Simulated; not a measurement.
# How the atoms sit in Ca₂Ge

Ca₂Ge, cubic, space group Fm3̄m (No. 225); a = 7.013 Å. The picture shows the structure after relaxing cell and atoms with LDA.

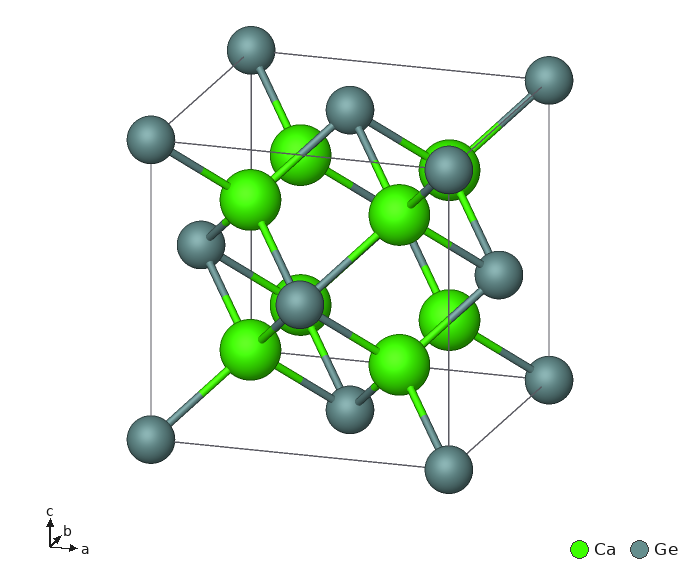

The frame is the conventional cell.

Around each Ca lie four Ge, at the corners of a regular tetrahedron, 3.04 Å away. The CaGe₄ tetrahedra share edges and corners with one another. Each Ge is bound to eight Ca. The bonds link all atoms into one three-dimensional net.

The conventional cell holds 4 formula units in 344.9 Å³, which makes a density of 2.94 g/cm³. Whether Ca₂Ge takes this structure at room conditions isn't tested here.

The run (cell relaxation, LDA, Ca2Ge, 3 atoms, k-mesh 8×8×8, cutoff 420 eV) took 2.7 s on 2 threads of Arm Neoverse V2, shared host.
